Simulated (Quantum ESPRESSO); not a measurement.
# Bands by layer and vacuum level of monolayer T-CdBr2, part 2 of 4

Wanted: the bands by layer, the work function or ionisation potential, and valence spectra of monolayer T-CdBr2. Spin–orbit coupling is left out of the bands unless a step names it.

Quantum ESPRESSO 7.5; DFT, PBEsol, plane waves, ultrasoft GBRV pseudopotentials, scalar-relativistic.

So far, gap on the k-mesh (eV): step 2 (the crystal that the slab is cut from) 2.72.

## Step 3: Relaxation

System of this step: CdBr2. The cell holds 3 atoms: 2 Br and 1 Cd. Its edges and angles: a = 3.950 Å, b = 3.950 Å, c = 18.112 Å, α = 90.0°, β = 90.0°, γ = 120.0°. It derives from CdBr2. How the cell was made: sheets cut from a layered crystal; 1 sheet. Regions: L1, 1 atom (1 Br); L2, 1 atom (1 Cd); L3, 1 atom (1 Br). Vacuum lies along c.

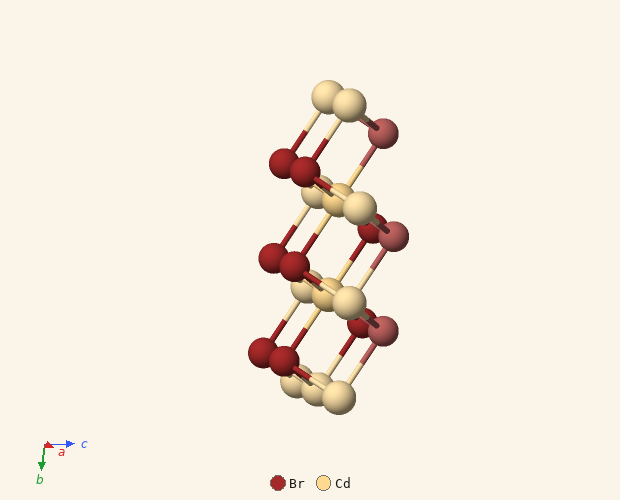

The cell of this step (bromine red, cadmium orange). 1×2×1 cells are drawn. Some periodic images of atoms are drawn too.

The cut or typed positions aren't at rest, and spectra shift with geometry, so the relaxation comes first. A dispersion term is on.

relax.in reads:

```
&control
  calculation = 'relax'
  prefix = 'pes'
  outdir = './tmp'
  pseudo_dir = './pp'
  tprnfor = .true.
  nstep = 45
  forc_conv_thr = 0.00117
/
&system
  ibrav = 0
  nat = 3
  ntyp = 2
  ecutwfc = 40.0
  ecutrho = 200.0
  occupations = 'smearing'
  nbnd = 21
  smearing = 'fd'
  degauss = 0.00147
  vdw_corr = 'dft-d3'
  dftd3_version = 4
/
&electrons
  conv_thr = 1.8e-08
  mixing_beta = 0.3
  electron_maxstep = 120
  mixing_mode = 'local-TF'
/
&ions
/
ATOMIC_SPECIES
Br 79.9040 br_pbesol_v1.4.uspp.F.UPF
Cd 112.4140 cd_pbesol_v1.uspp.F.UPF
CELL_PARAMETERS angstrom
 3.950000000 0.000000000 0.000000000
 -1.975000000 3.420800345 0.000000000
 0.000000000 0.000000000 18.111666667
ATOMIC_POSITIONS crystal
Br 0.333333333 0.666666667 0.585902273
Cd 0.666666667 0.333333333 0.500000000
Br 0.000000000 0.000000000 0.414097727
K_POINTS automatic
6 6 1 0 0 0
```

The run is started by

```sh
$ OMP_NUM_THREADS=1 mpirun -n 4 pw.x -nk 4 -in relax.in > relax.out
```

The log of the run:

```text
[banner, memory and clock lines left out]
Program PWSCF v.7.5 starts

          URL

     Message from routine setup:
     using ibrav=0 with symmetry is DISCOURAGED, use correct ibrav instead

     G-vector sticks info

     bravais-lattice index     =            0
     lattice parameter (alat)  =       7.4644  a.u.
     unit-cell volume          =    1651.5048 (a.u.)^3
     number of atoms/cell      =            3
     number of atomic types    =            2
     number of electrons       =        26.00
     number of Kohn-Sham states=           21
     kinetic-energy cutoff     =      40.0000  Ry
     charge density cutoff     =     200.0000  Ry
     scf convergence threshold =      1.8E-08
     mixing beta               =       0.3000
     number of iterations used =            8  local-TF  mixing
     energy convergence thresh.=      1.0E-04
     force convergence thresh. =      1.2E-03
     Exchange-correlation= SLA  PW   PSX  PSC
                           (   1   4  10   8   0   0   0)
     nstep                     =           45

     celldm(1)=   7.464418  celldm(2)=   0.000000  celldm(3)=   0.000000
     celldm(4)=   0.000000  celldm(5)=   0.000000  celldm(6)=   0.000000

     crystal axes: (cart. coord. in units of alat)
               a(1) = (   1.000000   0.000000   0.000000 )
               a(2) = (  -0.500000   0.866025   0.000000 )
               a(3) = (   0.000000   0.000000   4.585232 )

     reciprocal axes: (cart. coord. in units 2 pi/alat)
               b(1) = (  1.000000  0.577350 -0.000000 )
               b(2) = (  0.000000  1.154701  0.000000 )
               b(3) = (  0.000000 -0.000000  0.218091 )

     PseudoPot. # 1 for Br read from file:
     ./pp/br_pbesol_v1.4.uspp.F.UPF
     Pseudo is Ultrasoft + core correction, Zval =  7.0
     Generated by new atomic code, or converted to UPF format
     Using radial grid of  879 points,  6 beta functions with:
                l(1) =   0
                l(2) =   0
                l(3) =   1
                l(4) =   1
                l(5) =   2
                l(6) =   2
     Q(r) pseudized with  8 coefficients,  rinner =    1.200   1.200   1.200
                                                       1.200   1.200

     PseudoPot. # 2 for Cd read from file:
     ./pp/cd_pbesol_v1.uspp.F.UPF
     Pseudo is Ultrasoft + core correction, Zval = 12.0
     Generated by new atomic code, or converted to UPF format
     Using radial grid of  889 points,  6 beta functions with:
                l(1) =   0
                l(2) =   0
                l(3) =   1
                l(4) =   1
                l(5) =   2
                l(6) =   2
     Q(r) pseudized with  6 coefficients,  rinner =    1.000   1.000   1.000
                                                       1.000   1.000

     atomic species   valence    mass     pseudopotential
     Br                7.00    79.90400     Br( 1.00)
     Cd               12.00   112.41400     Cd( 1.00)

     12 Sym. Ops., with inversion, found ( 6 have fractional translation)

   Cartesian axes

     site n.     atom                  positions (alat units)
         1        Br     tau(   1) = (  -0.0000000   0.5773503   2.6864979  )
         2        Cd     tau(   2) = (   0.5000000   0.2886751   2.2926160  )
         3        Br     tau(   3) = (   0.0000000   0.0000000   1.8987342  )

     DFT-D3 Dispersion Correction (3-body terms):
       Reference C6 values for interpolation:

         atom   Coordination number   C6
         Br         0.000           334.26
         Br         0.997           338.48
         Cd         0.000           936.38
         Cd         1.954           526.90

       Values used:

         atom   Coordination number  R0_AB[au]  C6      C8
         Br         2.995            3.181    338.47  21401.43
         Cd         5.866            3.271    526.90  49267.81
         Br         2.995            3.181    338.47  21401.43

         Molecular C6 ( Ry / a.u.^6 ) =      3557.67

     number of k points=     7  Fermi-Dirac smearing, width (Ry)=  0.0015
                       cart. coord. in units 2pi/alat
        k(    1) = (   0.0000000   0.0000000   0.0000000), wk =   0.0555556
        k(    2) = (   0.0000000   0.1924501   0.0000000), wk =   0.3333333
        k(    3) = (   0.0000000   0.3849002   0.0000000), wk =   0.3333333
        k(    4) = (   0.0000000  -0.5773503   0.0000000), wk =   0.1666667
        k(    5) = (   0.1666667   0.2886751   0.0000000), wk =   0.3333333
        k(    6) = (   0.1666667   0.4811252   0.0000000), wk =   0.6666667
        k(    7) = (   0.3333333   0.5773503   0.0000000), wk =   0.1111111

     Dense  grid:    78791 G-vectors     FFT dimensions: (  36,  36, 160)

     Smooth grid:    56333 G-vectors     FFT dimensions: (  36,  36, 144)

     Initial potential from superposition of free atoms

     starting charge      25.4999, renormalised to      26.0000

     negative rho (up, down):  2.134E-02 0.000E+00
     Starting wfcs are   17 randomized atomic wfcs +    4 random wfcs

     per-process dynamical memory:    63.5 Mb

     Self-consistent Calculation

     iteration #  1     ecut=    40.00 Ry     beta= 0.30
     Davidson diagonalization with overlap
     ethr =  1.00E-02,  avg # of iterations =  9.9

     Threshold (ethr) on eigenvalues was too large:
     Diagonalizing with lowered threshold

     Davidson diagonalization with overlap
     ethr =  9.17E-05,  avg # of iterations = 12.3

     negative rho (up, down):  2.085E-02 0.000E+00

     total energy              =    -195.73501750 Ry
     estimated scf accuracy    <       0.02750417 Ry

     iteration #  2     ecut=    40.00 Ry     beta= 0.30
     Davidson diagonalization with overlap
     ethr =  1.06E-04,  avg # of iterations =  1.0

     negative rho (up, down):  2.010E-02 0.000E+00

     total energy              =    -195.72682813 Ry
     estimated scf accuracy    <       0.01782420 Ry

     iteration #  3     ecut=    40.00 Ry     beta= 0.30
     Davidson diagonalization with overlap
     ethr =  6.86E-05,  avg # of iterations =  2.0

     negative rho (up, down):  2.083E-02 0.000E+00

     total energy              =    -195.72963983 Ry
     estimated scf accuracy    <       0.00044490 Ry

     iteration #  4     ecut=    40.00 Ry     beta= 0.30
     Davidson diagonalization with overlap
     ethr =  1.71E-06,  avg # of iterations = 13.3

     negative rho (up, down):  2.091E-02 0.000E+00

     total energy              =    -195.73001039 Ry
     estimated scf accuracy    <       0.00013432 Ry

     iteration #  5     ecut=    40.00 Ry     beta= 0.30
[...]
3.7176   3.9620   4.9181   5.0832   5.5782

          k = 0.0000 0.3849 0.0000 (  7073 PWs)   bands (ev):

[...]
k = 0.0000-0.5774 0.0000 (  7034 PWs)   bands (ev):

[...]
k = 0.1667 0.2887 0.0000 (  7055 PWs)   bands (ev):

[...]
k = 0.1667 0.4811 0.0000 (  7034 PWs)   bands (ev):

[...]
k = 0.3333 0.5774 0.0000 (  7008 PWs)   bands (ev):

[...]
5.7035   5.8940   6.3077   6.3077   6.4663

     the Fermi energy is    -2.3759 ev

!    total energy              =    -195.73004502 Ry
     estimated scf accuracy    <          8.4E-11 Ry
     smearing contrib. (-TS)   =       0.00000000 Ry
     internal energy E=F+TS    =    -195.73004502 Ry

     The total energy is F=E-TS. E is the sum of the following terms:
     one-electron contribution =    -611.68310677 Ry
     hartree contribution      =     315.81436870 Ry
     xc contribution           =     -78.42987118 Ry
     ewald contribution        =     178.60400211 Ry
     DFT-D3 Dispersion         =      -0.03543787 Ry

     convergence has been achieved in   5 iterations

[...]
Forces acting on atoms (cartesian axes, Ry/au):

     atom    1 type  1   force =     0.00000000    0.00000000    0.00124637
     atom    2 type  2   force =     0.00000000    0.00000000    0.00000000
     atom    3 type  1   force =     0.00000000   -0.00000000   -0.00124637

     Total force =     0.001763     Total SCF correction =     0.000010
     Energy error            =      4.8E-06 Ry
     Gradient error          =      1.2E-03 Ry/Bohr

     number of scf cycles    =   3
     number of bfgs steps    =   2

     energy             old  =    -195.7300402584 Ry
     energy             new  =    -195.7300450152 Ry

     CASE: energy            _new < energy            _old

     new trust radius        =       0.0026296581 bohr
     new conv_thr            =       0.0000000002 Ry

ATOMIC_POSITIONS (crystal)
Br               0.3333333330        0.6666666670        0.5860768911
Cd               0.6666666670        0.3333333330        0.5000000000
Br               0.0000000000        0.0000000000        0.4139231089

     XML data file
     NEW-OLD atomic charge density approx. for the potential

[...]
per-process dynamical memory:    67.6 Mb

     Self-consistent Calculation

     iteration #  1     ecut=    40.00 Ry     beta= 0.30
     Davidson diagonalization with overlap
     ethr =  1.00E-06,  avg # of iterations =  2.6

     Threshold (ethr) on eigenvalues was too large:
     Diagonalizing with lowered threshold

     Davidson diagonalization with overlap
     ethr =  4.08E-08,  avg # of iterations =  5.1

     negative rho (up, down):  2.122E-02 0.000E+00

     total energy              =    -195.73005062 Ry
     estimated scf accuracy    <       0.00000011 Ry

     iteration #  2     ecut=    40.00 Ry     beta= 0.30
     Davidson diagonalization with overlap
     ethr =  4.14E-10,  avg # of iterations =  6.7

     negative rho (up, down):  2.122E-02 0.000E+00

     total energy              =    -195.73005076 Ry
     estimated scf accuracy    <       0.00000010 Ry

     iteration #  3     ecut=    40.00 Ry     beta= 0.30
     Davidson diagonalization with overlap
     ethr =  3.83E-10,  avg # of iterations =  1.0

     negative rho (up, down):  2.122E-02 0.000E+00

     total energy              =    -195.73005073 Ry
     estimated scf accuracy    <       0.00000007 Ry

     iteration #  4     ecut=    40.00 Ry     beta= 0.30
     Davidson diagonalization with overlap
     ethr =  2.63E-10,  avg # of iterations =  2.0

     negative rho (up, down):  2.122E-02 0.000E+00

     total energy              =    -195.73005074 Ry
     estimated scf accuracy    <          3.0E-09 Ry

     iteration #  5     ecut=    40.00 Ry     beta= 0.30
     Davidson diagonalization with overlap
     ethr =  1.17E-11,  avg # of iterations =  6.3

     negative rho (up, down):  2.122E-02 0.000E+00

     total energy              =    -195.73005074 Ry
     estimated scf accuracy    <          5.5E-10 Ry

     iteration #  6     ecut=    40.00 Ry     beta= 0.30
     Davidson diagonalization with overlap
     ethr =  2.12E-12,  avg # of iterations =  3.1

     negative rho (up, down):  2.122E-02 0.000E+00

     total energy              =    -195.73005073 Ry
     estimated scf accuracy    <          4.1E-10 Ry

     iteration #  7     ecut=    40.00 Ry     beta= 0.30
     Davidson diagonalization with overlap
     ethr =  1.58E-12,  avg # of iterations =  2.9

     negative rho (up, down):  2.122E-02 0.000E+00

     End of self-consistent calculation

          k = 0.0000 0.0000 0.0000 (  7083 PWs)   bands (ev):

[...]
3.4374   4.3552   4.6989   4.6989   5.4236

          k = 0.0000 0.1925 0.0000 (  7109 PWs)   bands (ev):

[...]
3.7183   3.9621   4.9181   5.0837   5.5795

          k = 0.0000 0.3849 0.0000 (  7073 PWs)   bands (ev):

[...]
4.4740   5.0535   5.2858   5.3517   5.5917

          k = 0.0000-0.5774 0.0000 (  7034 PWs)   bands (ev):

   -16.7247 -16.7098 -10.2773 -10.2310 -10.0524  -9.9124  -9.8785  -7.0824
    -6.3631  -4.9445  -4.8755  -3.7643  -3.5769   0.3442   2.5782   4.5718
     4.6216   5.2759   6.1298   6.1543   6.3991

          k = 0.1667 0.2887 0.0000 (  7055 PWs)   bands (ev):

   -16.9543 -16.7093 -10.2769 -10.2003 -10.0830 -10.0524  -9.9870  -6.8021
    -5.3099  -5.1018  -4.3469  -3.9093  -3.7606   1.0032   3.3426   3.5935
     4.3210   4.3957   5.1783   5.3246   5.6935

          k = 0.1667 0.4811 0.0000 (  7034 PWs)   bands (ev):

   -16.7524 -16.6836 -10.2419 -10.1662 -10.0476  -9.9784  -9.9303  -7.0033
    -6.0514  -5.3076  -4.9132  -3.9613  -3.7196   0.8174   3.3193   4.2926
     5.0475   5.1198   5.6366   6.0507   6.3312

          k = 0.3333 0.5774 0.0000 (  7008 PWs)   bands (ev):

   -16.6791 -16.6791 -10.1398 -10.1398 -10.0148 -10.0148  -9.9822  -6.9872
    -5.7421  -5.7421  -5.4375  -3.9104  -3.9104   1.0206   3.9852   3.9852
     5.7028   5.8962   6.3089   6.3089   6.4639

     the Fermi energy is    -2.3764 ev

!    total energy              =    -195.73005074 Ry
     estimated scf accuracy    <          1.2E-10 Ry
     smearing contrib. (-TS)   =       0.00000000 Ry
     internal energy E=F+TS    =    -195.73005074 Ry

     The total energy is F=E-TS. E is the sum of the following terms:
     one-electron contribution =    -611.44001595 Ry
     hartree contribution      =     315.69267711 Ry
     xc contribution           =     -78.42886796 Ry
     ewald contribution        =     178.48158618 Ry
     DFT-D3 Dispersion         =      -0.03543011 Ry

     convergence has been achieved in   7 iterations

     negative rho (up, down):  2.122E-02 0.000E+00

     Forces acting on atoms (cartesian axes, Ry/au):

     atom    1 type  1   force =    -0.00000000    0.00000000    0.00092465
     atom    2 type  2   force =     0.00000000    0.00000000    0.00000000
     atom    3 type  1   force =    -0.00000000   -0.00000000   -0.00092465

     Total force =     0.001308     Total SCF correction =     0.000027
     Energy error            =      5.7E-06 Ry
     Gradient error          =      9.2E-04 Ry/Bohr

     bfgs converged in   4 scf cycles and   3 bfgs steps
     (criteria: energy <  1.0E-04 Ry, force <  1.2E-03 Ry/Bohr)

     End of BFGS Geometry Optimization

     Final energy             =    -195.7300507369 Ry

     File ./tmp/pes.bfgs deleted, as requested
Begin final coordinates

ATOMIC_POSITIONS (crystal)
Br               0.3333333330        0.6666666670        0.5860768911
Cd               0.6666666670        0.3333333330        0.5000000000
Br               0.0000000000        0.0000000000        0.4139231089
End final coordinates

     XML data file, charge density, pseudopotentials, collected wavefunctions

                                        0.00s GPU  (     378 calls)
```

The job ended after 2.1 min (4 MPI ranks of Intel Xeon at 2.50GHz (Skylake/Cascade Lake), shared host).

Hardly anything moved in the relaxation; the energy changed by under 0.2 meV an atom.

Numbers from this step:

| Quantity | Value |
| --- | --- |
| free energy | -2663.0430 eV |
| Fermi energy | -2.376 eV |
| gap on the k-mesh | 3.321 eV |

[end of part 2 of 4]

[Logs are printed without paths, hosts, clocks, repeated set-up lines and the standing remarks that a program may print on its own settings, such as how far it seeks lower states.]

[Hosts, paths, dates, database ids (printed as entryN), source tags and the programs' standing remarks are cut or masked in the printed files.]

[Maps of the electrostatic potential energy from the unnamed code leave out the sawtooth potential of an applied field or a dipole correction, so their vacuum need not be flat; work functions include it.]
